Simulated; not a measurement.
## BNH$_{7}$O$_{2}$F: single-point calculation

BNH$_{7}$O$_{2}$F, computed with RKS PBE0-D4/def2-TZVPP.

The geometry is the product side of a reaction. The geometry comes from this level: PBE0-D4/def2-TZVP.

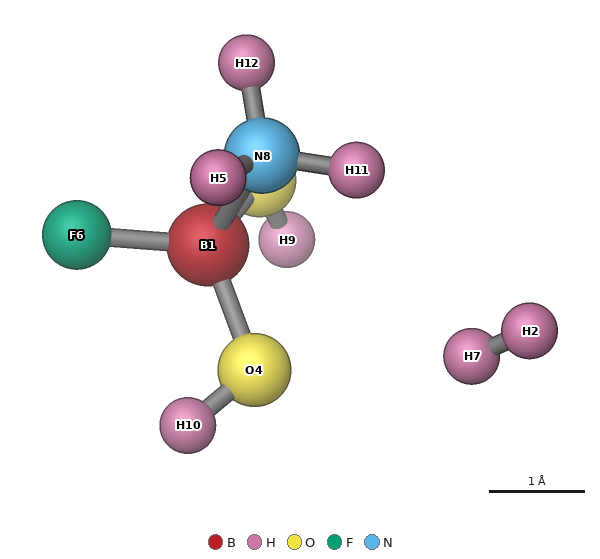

Figure 1. The structure (ball-and-stick view, seen at a tilt; atoms are numbered from 1 in the order of the input). Bond lengths as drawn: B–F 1.40 Å, B–N 1.69 Å, B–O 1.41 to 1.42 Å, H–H 0.75 Å, H–N 1.01 Å and H–O 0.96 Å.

**Key numbers**

| quantity | value |
| --- | --- |
| outcome | converged |
| total energy | −9090.1624 eV |
| mean-field energy | −9090.0170 eV |
| dispersion energy | −0.1453 eV |
| SCF solution under orbital rotations | stable |
| HOMO | −8.12 eV |
| LUMO | 0.31 eV |
| hardware | 8 threads of Arm Neoverse V2, 23 GiB of memory available, shared host |
| wall time | 2.3 s (CPU time 11 s) |
| peak memory | 0.56 GiB |

**Input**
```yaml
crystal:
  periodic: [false, false, false]
  atoms:
    - {symbol: B, position_ang: [-0.671365, 0.650292, -0.056792]}
    - {symbol: H, position_ang: [1.240922, -2.665346, -0.294996]}
    - {symbol: O, position_ang: [-0.557467, 0.960691, -1.432277]}
    - {symbol: O, position_ang: [-1.205960, -0.636662, 0.232090]}
    - {symbol: H, position_ang: [1.047361, 0.619648, 1.428406]}
    - {symbol: F, position_ang: [-1.191996, 1.660032, 0.755476]}
    - {symbol: H, position_ang: [0.569791, -2.350212, -0.181980]}
    - {symbol: N, position_ang: [0.952367, 0.632203, 0.418916]}
    - {symbol: H, position_ang: [-1.200898, 0.464938, -1.939105]}
    - {symbol: H, position_ang: [-1.792228, -0.599357, 0.988897]}
    - {symbol: H, position_ang: [1.396101, -0.193881, 0.031300]}
    - {symbol: H, position_ang: [1.413470, 1.457555, 0.049965]}
basis:
  gaussian: {orbitals: def2-TZVPP}
hamiltonian: {xc: pbe0, dispersion: d4}
output: {orbitals: {seedname: orbitals}}
```

Command:
```bash
dft run in.yaml --threads 8 --pin off --events-out ev --progress --plain --max-ram 19148MiB
```

**Output**
```
Functional definition: PBE0
  name "PBE0"
  cite "Adamo & Barone, J. Chem. Phys. 110, 6158 (1999) doi:10.1063/1.478522"
  cite "Perdew, Burke & Ernzerhof, Phys. Rev. Lett. 77, 3865 (1996) doi:10.1103/PhysRevLett.77.3865"
  parent pbe
  parameter a = 0.25
  parameter kappa = 0.804
  parameter beta = 0.06672455060314922
  exchange = (1 - a)*pbe_x(kappa = kappa, mu = beta*pi^2/3) + a*exact_x
  correlation = pbe_c(beta = beta)
1195 factors; their error is unknown
mean field evaluation 1: about -9078.8296 eV, gradient 8.4e1 eV
mean field evaluation 2: about -9067.9901 eV, gradient 1.1e2 eV
mean field evaluation 4: about -9089.9514 eV, gradient 5.3e0 eV
mean field evaluation 8: about -9089.9945 eV, gradient 6.4e-2 eV
mean field evaluation 16: about -9090.0170 eV, gradient 2.3e-5 eV
mean field -9090.01701009 eV, -334.0519636858 hartree, gradient 2.3e-5 eV, S^2 0.000000; 0 other end points of the search recorded, 0 dependent functions left out
reference -9090.01704428 eV, -334.0519649424 hartree; 22, 22 occupied and 231, 231 virtual orbitals, 1195 factors
Total energy: -9090.16236744 eV, -334.0573054699 hartree
```

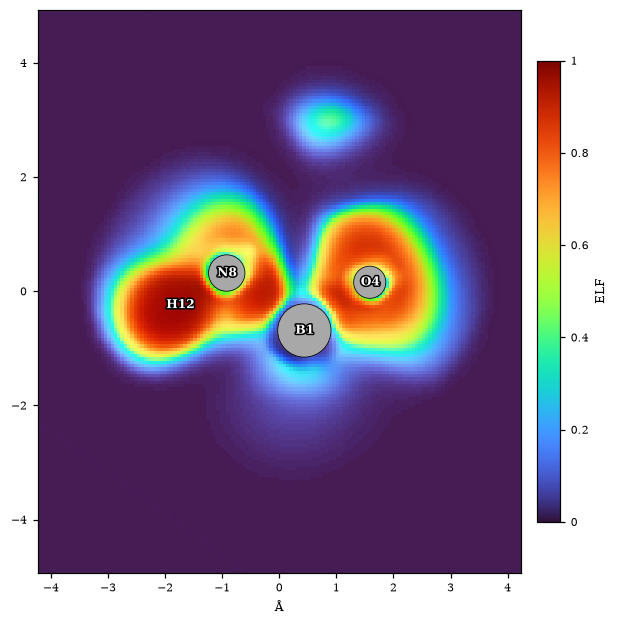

Figure 2. ELF on the plane of atoms O4, B1 and N8. Grey discs, where drawn, cover atomic cores. Atoms in the plane: B, O, N and H. N–H (1.01 Å): the ELF climbs to about 1 towards the hydrogen, as it does in any bond to H; a covalent bond by its length.

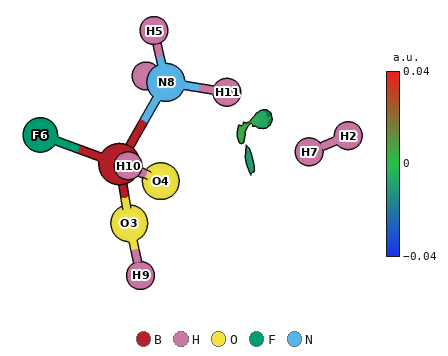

Figure 3. Non-covalent interaction (NCI) plot: the surface where the reduced density gradient is 0.4, for densities under 0.05 a.u., coloured by sign(λ₂)ρ; seen at a tilt.

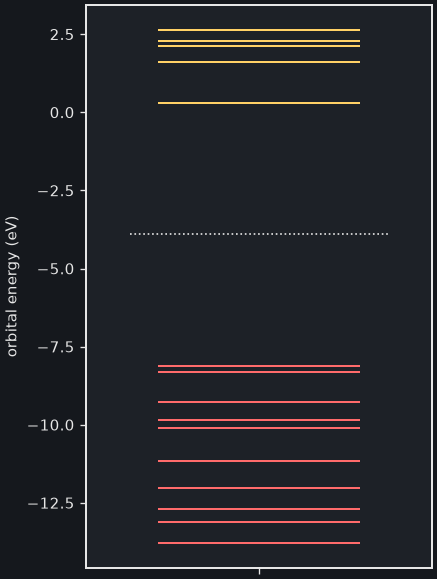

Figure 4. Orbital energies near the frontier; the dotted line parts filled from empty levels, and levels within 0.02 eV of each other stand side by side. Highest filled −8.12 eV, lowest empty 0.31 eV, 8.43 eV apart.
